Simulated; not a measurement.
Single-point calculation of BaTiO$_{3}$

- system: BaTiO$_{3}$ (P4mm, 5 atoms in the cell)
- method: DFT PBE, scalar-relativistic, plane waves, PAW, no spin polarisation

The structure derives from a Materials Project entry. It belongs to a series of runs on one base structure; here: band edges sought over the zone. Figures and captions count atoms from 1; the log counts them from 0 in places.

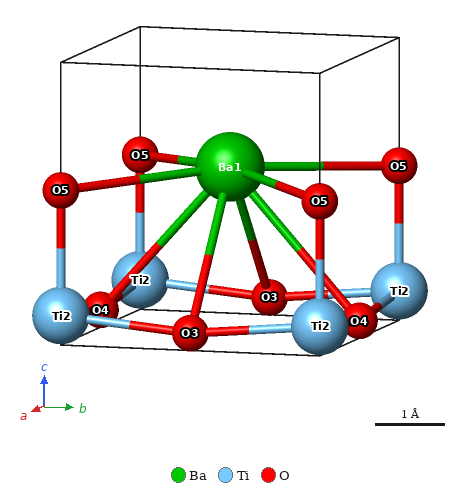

*The structure as given in the input (ball-and-stick view of the cell of the calculation, seen slightly off an axis; atoms are numbered from 1 in the order of the input). An atom can appear more than once, as a periodic image.*

Results in brief:

| quantity | value |
| --- | --- |
| outcome | converged |
| space group (tolerance 0.01 Å) | P4mm (99) |
| electrons treated | 40 |
| free energy | −10159.5624 eV |
| Fermi energy | 11.528 eV |
| gap on the k-point mesh | 1.90 eV |
| gap on the band path | 1.90 eV |
| pressure | 6.41 GPa |
| largest force (length of the vector) | 0.002 eV/Å |
| hardware | 1 thread of Arm Neoverse V2, 24 GiB of memory available, shared host |
| wall time | 20 s |
| peak memory | 0.4 GiB |

The cell is under a pressure of 6.4 GPa at this level, so it is not at its equilibrium volume.

Input file:
```yaml
crystal:
  lattice:
    - [3.9256680492, 0.0, 0.0]
    - [0.0, 3.9256680492, 0.0]
    - [0.0, 0.0, 4.1374754116]
  atoms:
    - { symbol: Ba, position: [0.5, 0.5, 0.5865216392] }
    - { symbol: Ti, position: [0.0, 0.0, 0.1044019507] }
    - { symbol: O, position: [0.0, 0.5, 0.0611504989] }
    - { symbol: O, position: [0.5, 0.0, 0.0611504989] }
    - { symbol: O, position: [0.0, 0.0, 0.5467724023] }
basis:
  ecutwfc: 420
kpoints:
  mp_grid: { grid: [8, 8, 6] }
  band_path: { path: [VBM, CBM], npoints: 2 }
hamiltonian:
  xc: pbe
scf:
  occupations: { method: gaussian, width: 0.02 }
output:
  forces: true
  stress: true
  eigenvalues: true
checkpoint:
  read: start.run
  write: ck
  compress: false
  write_wavefunctions: false
  write_every: 100000
```

Launch command:
```bash
dft run input.yaml --threads 1 --pin off --max-ram 2560MiB --backend cpu --events-out ev --progress --plain --runs-dir out
```

What the program printed:
```
Engine: dft, aarch64-unknown-linux-gnu
Pseudopotentials: kind: paw
Pseudopotential: Ba, paw, valence charge 10, recommended cutoff 420 eV (normal), Ba.paw
Pseudopotential: Ti, paw, valence charge 12, recommended cutoff 420 eV (normal), Ti.paw
Pseudopotential: O, paw, valence charge 6, recommended cutoff 420 eV (normal), O.paw
Functional definition: PBE
  parameter kappa = 0.804
  parameter beta = 0.06672455060314922
  exchange = pbe_x(kappa = kappa, mu = beta*pi^2/3)
  correlation = pbe_c(beta = beta)
Crystal: 5 atoms, lattice volume = 63.762 Å³
Basis set: ecut = 420 eV, 1261 PW (Γ), exchange–correlation on 54×54×60 points (8 copies of the dense FFT grid, shifted against one another)
Bands: 25, of which v1, the nominal top of the filled ones, is band 20 counted from 1 (19 counted from 0)
Symmetry: 8 space group operations
Space group: P4mm (ITA 99), of the structure as read, at distance tolerance 4.0e-5 Å
k-points: 60 of 384 (time reversal used)
Non-local potential: Ba, projectors of the file, l = 0: 3, l = 1: 2, l = 2: 2, l = 3: 2
Non-local potential: Ti, projectors of the file, l = 0: 3, l = 1: 2, l = 2: 3, l = 3: 1
Non-local potential: O, projectors of the file, l = 0: 2, l = 1: 2, l = 2: 1
PAW form: soft (Blöchl's): semilocal exchange-correlation on the pseudo side does not see the compensation charge
PAW one-centre angular grid: Ba, 194 points (default); XC on 64 Gauss nodes
PAW one-centre angular grid: Ti, 590 points (default); XC on 64 Gauss nodes
PAW one-centre angular grid: O, 110 points (default); XC on 64 Gauss nodes
Initial density: read from a saved state, or passed on in memory by an earlier SCF of this step, an earlier step, the calling program or the single point that the run made first
Stability of the state it starts from, as read at its close in the unpolarized treatment: not read negative (Ritz values of 1 − χ₀K, real part plus size of imaginary part, from 1.1 to 1.4, by its mixing steps under the symmetry group of the SCF that read it)
Initial wavefunctions: pseudopotential atomic-orbital guess
Functional: x = pbe(κ = 0.804, μ = 0.2195149727645171), c = pbe(β = 0.06672455060314922)
iter 1 solved again at ethr=2.23e-8 eV; its pass at ethr=3.10e-3 eV (dr2=8.92e-6 eV) is discarded
SCF iter   1: F=—  HF=-10159.562352 eV  |F-HF|=—  |Δ(HF+E_count)|=         —  Δρ=4.10e-7  dr2=8.32e-11  ethr=2.23e-8  ⟨swp⟩=3.5  Hψ=12233  notcnv=0
eigensolver tolerance schedule: the retry pair's looser diagonalisation over-reported the residual by 107294.48 of it (diagonalisation noise at 3.39 of the residual, at the tolerance the schedule requests for it); recorded, not acted on — ethr = c·dr2/N_el stays at c = 1.0e-1
preconditioner: auto → Resta (q_TF=auto, 2.524 Å⁻¹)  ε∞=5.7  [insulator: Δε(μ)=1.900 eV  Ē_g=12.187 eV  σ=0.020 eV  W_gap=1.00  n_scr=18 (ndim 8)  ℏωp=26.3 eV  f_vac=0.000  D(μ)=0.00/eV (n_scr^D=0)  ε∞_Penn≈5.7]
SCF iter   2: F=-10159.562352 eV  HF=-10159.562352 eV  |F-HF|=1.64e-11  |Δ(HF+E_count)|=   6.54e-9  Δρ=2.59e-7  dr2=3.87e-11  ethr=1.00e-12  ⟨swp⟩=7.1  Hψ=6660  notcnv=0
SCF 1 converged in 2 iterations: F = -10159.562352 eV  dr2 = 3.87e-11
  greatest PAW one-centre occupation: 0.999 electrons in one spin orbital (limit 2), on the Ti atom at site 1 (counted from 0), in its partial waves of l = 0
NSCF: frozen V_eff on 40 k-points
NSCF: frozen V_eff on 40 k-points
NSCF: frozen V_eff on 40 k-points
NSCF: frozen V_eff on 38 k-points
NSCF: frozen V_eff on 14 k-points
NSCF: frozen V_eff on 10 k-points
NSCF: frozen V_eff on 10 k-points
NSCF: frozen V_eff on 10 k-points
NSCF: frozen V_eff on 5 k-points
NSCF: frozen V_eff on 3 k-points
SCF converged after 2 iterations
Free energy (F): -10159.562352 eV
Harris-Foulkes:  -10159.562352 eV  (|F-HF|=1.64e-11)
Internal energy: -10159.562352 eV  (E = F + TS)
E sigma→0 (E₀):  -10159.562352 eV
Fermi energy:    11.528409 eV
--- Per-component energies (eV) ---
  E_band       = -135.805328
  E_kinetic    = 972.896900
  E_local      = -2112.340589  (includes V_loc(G=0)·N_el)
  E_nonlocal   = 203.981027
  E_hartree    = 828.221030
  E_xc         = -492.124468
  E_vxc        = -547.020779  (∫ρ·V_xc dr)
  E_paw        = -6745.128486  (= ΣΔE_a)
  E_vpaw       = -309.771274  (= ΣTr[D̂ρ^β])
  E_aug_tail   = 0.007476  (compensation charges beyond the density's cutoff)
  E_ewald      = -2815.075242
  E_smearing   = -0.000000  (= −TS)
  E_closure    = 0.000000  (closes the sum)
  Σ components = -10159.562352   (vs F -10159.562352, Δ=0.00e0)
--- Forces (eV/Å), atoms counted from 1 ---
  atom   1  Ba    -0.00000000     0.00000000     0.00122869
  atom   2  Ti     0.00000000     0.00000000    -0.00069040
  atom   3  O     -0.00000000     0.00000000    -0.00111431
  atom   4  O      0.00000000     0.00000000    -0.00111431
  atom   5  O      0.00000000     0.00000000     0.00168001
  max |Σ_I F_I| component: 1.03e-5 eV/Å
--- Stress (GPa, compression-positive) ---
        7.513306       0.000000      -0.000000
        0.000000       7.513306       0.000000
       -0.000000       0.000000       4.215666
  P = ⅓ Tr σ = 6.4141 GPa (64.141 kbar)
--- Band table (eV; the first three rows and the last of 60) ---
  k-point 0: bands = ["-45.8556", "-22.1869", "-22.0941", "-22.0941", "-14.2808", "-6.4689", "-5.8350", "-5.7771", "0.4576", "0.5745", "0.5745", "8.0804", "8.1707", "8.1707", "8.9712", "8.9712", "9.1691", "9.8468", "10.0778", "10.0778", "12.4783", "12.9897", "12.9897", "14.9088", "14.9454"]
  k-point 1: bands = ["-45.8554", "-22.1959", "-22.0938", "-22.0938", "-14.2565", "-6.5104", "-5.8112", "-5.7712", "0.5941", "0.6042", "0.6042", "7.6781", "8.0717", "8.0717", "8.8152", "8.8152", "8.9875", "9.4272", "10.0303", "10.0303", "12.5038", "13.2899", "13.2899", "14.9027", "15.5009"]
  k-point 2: bands = ["-45.8552", "-22.2140", "-22.0931", "-22.0931", "-14.2071", "-6.6437", "-5.7591", "-5.6985", "0.6654", "0.6654", "0.8662", "6.9253", "7.8353", "7.8353", "8.6074", "8.6074", "8.6664", "8.7754", "9.9254", "9.9254", "12.5561", "13.8612", "13.8612", "14.9010", "16.3740"]
  k-point 59: bands = ["-45.8527", "-22.2152", "-22.1541", "-22.1541", "-14.0000", "-5.7117", "-5.5054", "-5.5054", "-0.2691", "-0.2691", "-0.0519", "6.0084", "6.5876", "6.7847", "7.8536", "8.1091", "8.1091", "10.1782", "10.1782", "10.5785", "14.7790", "14.7790", "14.9352", "16.9429", "17.2138"]
```

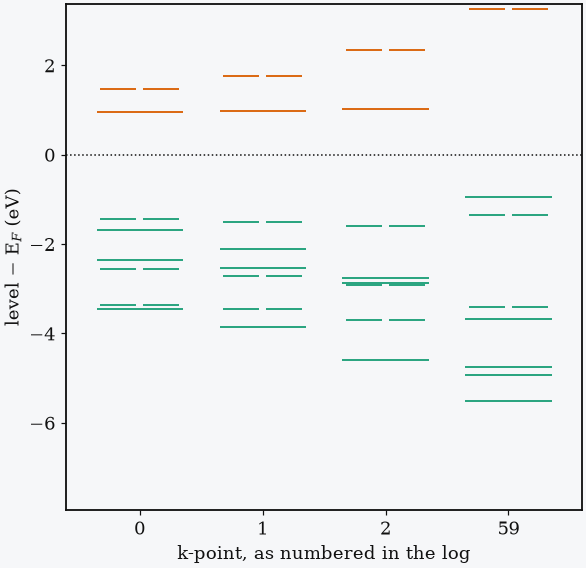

*Kohn–Sham levels near the Fermi level (dotted) at the few k-points that the log prints; levels within 0.02 eV of each other stand side by side.*

Among these points the highest filled and lowest empty levels are 1.90 eV apart, which is the gap on the mesh.
